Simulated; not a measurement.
# From response functions to U, by hand: CeIn5Rh

Given the printed responses of CeIn5Rh, obtain U by hand and check it against the program.

Main program and level: unnamed code; PBE, U by linear response; plane waves, U on orthogonalised atomic orbitals unless named otherwise, collinear spin, no spin–orbit coupling.

In doubt: warnings of the run leave room for a lower electronic state (step 2), so energies may not be the lowest and differences between runs may mislead; a part-filled 4f shell, where there is one, can sit in one of many states, so energies may not be the lowest and differences between runs may mislead.

## Step 1: Set-up

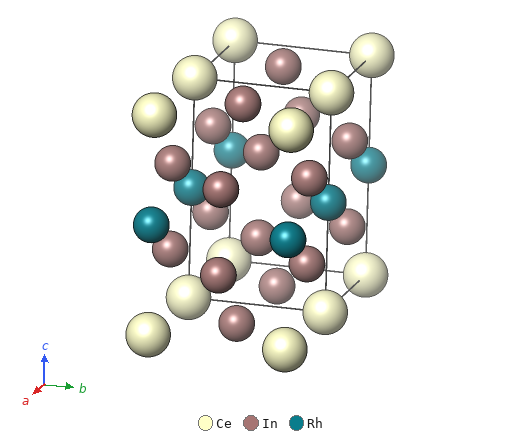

Start, viewed from a free direction; cerium light yellow, indium brown, rhodium blue. 2×1×1 cells are drawn. Some periodic images of atoms are drawn too.

The cell comes from a database of computed structures, and need not be the one that the compound takes in experiment.

Open 4f shells have many stationary orbital fillings and no spin–orbit coupling acts here, so energy differences of a few meV can stem from the filling and not from the order.

## Step 2: The response run

File input.yaml:

```yaml
crystal:
  lattice:
    - [4.69550091, 0.0, 0.0]
    - [0.0, 4.69550091, 0.0]
    - [0.0, 0.0, 7.5362368]
  atoms:
    - { symbol: Ce, position: [0.0, 0.0, 0.0], spin: 1.1 }
    - { symbol: In, position: [0.5, 0.5, 0.0] }
    - { symbol: In, position: [0.5, 0.0, 0.69518255] }
    - { symbol: In, position: [0.0, 0.5, 0.30481745] }
    - { symbol: In, position: [0.5, 0.0, 0.30481745] }
    - { symbol: In, position: [0.0, 0.5, 0.69518255] }
    - { symbol: Rh, position: [0.0, 0.0, 0.5] }
magnetization:
  spin_polarized: true
kpoints:
  mp_grid: { grid: [6, 6, 4] }
hamiltonian:
  xc: pbe
  hubbard:
    sites: [{ species: Ce, l: f, u_eff: linear-response }]
    projectors: ortho-atomic
    lr: { qmesh: [2, 2, 1] }
scf:
  occupations: { method: fermi_dirac, width: 0.1 }
output:
  eigenvalues: true
```

The run is started by

```console
$ dft run input.yaml --threads 4 --pin off --max-ram 14336MiB --backend cpu --events-out ev --progress --plain --runs-dir out
```

Numbers of over 12 decimals in the logs are rounded to 6 here.

Output:

```text
Engine: dft, aarch64-unknown-linux-gnu
Pseudopotentials: kind: paw
Pseudopotential: Ce, paw, valence charge 12, recommended cutoff 420 eV (normal), Ce.paw
Pseudopotential: In, paw, valence charge 13, recommended cutoff 420 eV (normal), In.paw
Pseudopotential: Rh, paw, valence charge 17, recommended cutoff 420 eV (normal), Rh.paw
Functional definition: PBE
  parameter kappa = 0.804
[...]
k-point 1 ↑: bands = [... 43 lower, 10.9775, 10.9775, 12.3130, 12.5921, 12.9566, 12.9566, 14.5443, 14.5933, ... 7 higher]
  k-point 2 ↑: bands = [... 43 lower, 10.8464, 10.8464, 11.4547, 12.8790, 12.8790, 12.9042, 14.5429, 15.2347, ... 7 higher]
  k-point 29 ↓: bands = [... 43 lower, 10.9702, 10.9702, 11.4017, 11.7324, 11.7324, 13.3465, 14.9025, 14.9025, ... 7 higher]
Occupation matrices written to <dir>
[key lines of the parts left out:]
SCF converged after 14 iterations
Magnetization: 0.9970 μB (47.4985 up, 46.5015 down)
Free energy (F): -40970.173319 eV
Fermi energy:    12.615508 eV
```

Run time: 6.2 min. Hardware: 4 threads of Arm Neoverse V2, shared host; peak memory 2.5 GiB.

The cell holds one Ce shell, so at each wavevector the bare response χ₀ and the screened one χ are single numbers (electrons per eV of shift):

| q (fractions) | weight | χ₀ | χ |
| --- | --- | --- | --- |
| 0 0 0 | 0.25 | -1.466 | -0.1692 |
| 0 -0.5 0 | 0.5 | -3.928 | -0.1782 |
| -0.5 -0.5 0 | 0.25 | -4.197 | -0.1763 |

## Step 3: U from the wavevectors

In the supercell that the mesh stands for, the matrices χ₀ and χ are diagonal in q. The on-site element of χ₀⁻¹ − χ⁻¹ is then the weighted mean of 1/χ₀(q) − 1/χ(q):

| q | 1/χ₀ | 1/χ | difference (eV) | × weight |
| --- | --- | --- | --- | --- |
| 0 0 0 | -0.682 | -5.910 | 5.228 | 1.307 |
| 0 -0.5 0 | -0.255 | -5.612 | 5.357 | 2.679 |
| -0.5 -0.5 0 | -0.238 | -5.672 | 5.434 | 1.358 |

The sum is U = 5.34 eV.

## Step 4: A self-consistent U

input.yaml, as its differences from that of step 2:

```diff
@@ -20,5 +20,5 @@
   hubbard:
-    sites: [{ species: Ce, l: f, u_eff: linear-response }]
+    sites: [{ species: Ce, l: f, u_eff: self-consistent }]
     projectors: ortho-atomic
-    lr: { qmesh: [2, 2, 1] }
+    lr: { max_cycles: 12 }
 scf:
```

Output:

```text
[...]
LR-U cycle 1: input U_eff = [0.000] eV
Crystal: 7 atoms, lattice volume = 166.157 Å³
Basis set: ecut = 420 eV, 3249 PW (Γ)
Bands: 58, of which v1, the nominal top of the filled ones, is band 47 counted from 1 (46 counted from 0)
Symmetry: 16 space group operations
[...]
k-points: 30 of 144
[...]
k-point 1 ↑: bands = [... 43 lower, 10.9732, 10.9732, 12.2928, 12.6430, 12.9334, 12.9334, 14.4392, 14.4392, ... 7 higher]
  k-point 2 ↑: bands = [... 43 lower, 10.8455, 10.8455, 11.4394, 12.8448, 12.8448, 12.9358, 14.5505, 14.7254, ... 7 higher]
  k-point 29 ↓: bands = [... 43 lower, 10.9671, 10.9671, 11.3933, 11.7341, 11.7341, 13.3451, 14.7248, 14.7248, ... 7 higher]
Occupation matrices written to <dir>
[key lines of the parts left out:]
Converged-ψ floor refinement (derivative, response, wavefunction or occupation consumer): ⟨swp⟩=2.3  Hψ=6730  notcnv=0
SCF converged after 33 iterations
Magnetization: 0.9933 μB (47.4966 up, 46.5034 down)
Free energy (F): -40970.224517 eV
Fermi energy:    12.603830 eV
```

Run time: 4.5 min. Hardware: 4 threads; peak memory 1.1 GiB; 18 min of CPU time.

This run (PBE, one cell, self-consistent) fed each U back as the input of the next response:

| cycle | U in (eV) | U out (eV) |
| --- | --- | --- |
| 1 | 0 | 5.227 |
| 2 | 5.227 | 3.941 |
| 3 | 3.941 | 4.255 |
| last | ? | ? |

Take U out as linear in U in through cycles 2 and 3: the slope is (4.255 − 3.941) / (3.941 − 5.227) = -0.244, and the fixed point U = (3.941 − (-0.244) × 5.227) / (1 − (-0.244)) = 4.19 eV.

## Step 5: Summary of results

- U by hand: 5.34 eV
- the program's plain matrix element: 5.34 eV
- the U that it reports: 5.38 eV
- fixed point from cycles 2 and 3: 4.19 eV
- U after 6 cycles: 4.19 eV

What this shows: The hand sum gives 5.34 eV against the program's plain element of 5.34 eV; it reports 5.38 eV, after a correction for the finite mesh. The point q = 0 alone, where all images are shifted together, would give 5.23 eV. Inverting the averaged responses instead, 1/⟨χ₀⟩ − 1/⟨χ⟩ = 5.40 eV, leaves out how a shift on one site moves its neighbours. The line through two cycles predicts 4.19 eV; the run ended at 4.19 eV after 6 cycles. A slope between −1 and 0 makes the cycles close in from both sides. That run uses one cell, so its U is not converged with the distance between images. U belongs to the state on which the response was measured and to the projectors (ortho-atomic); the state printed in the log is the closing SCF at the computed U. Open 4f shells have many stationary orbital fillings and no spin–orbit coupling acts here, so energy differences of a few meV can stem from the filling and not from the order.

1 further run of the session is left out of this account and of its counts and ranges: runs hit by known faults of a program or its files, repeats, responses too ill-conditioned to give a U, cells squeezed past sense, harmless faults, or fits whose shells could not be counted again from the structure.

[Logs and program files are shortened in this print: banners, set-up blocks, solver, clock and traceback lines can be left out without a mark of their own.]

[Logs are printed without paths, hosts, clocks, repeated set-up lines and the standing remarks that a program may print on its own settings, such as how far it seeks lower states.]

[Hosts, paths, dates, database ids (printed as entryN), source tags and the programs' standing remarks are cut or masked in the printed files.]

[Where a cell is said to come from a database of computed structures, the database is the Materials Project.]
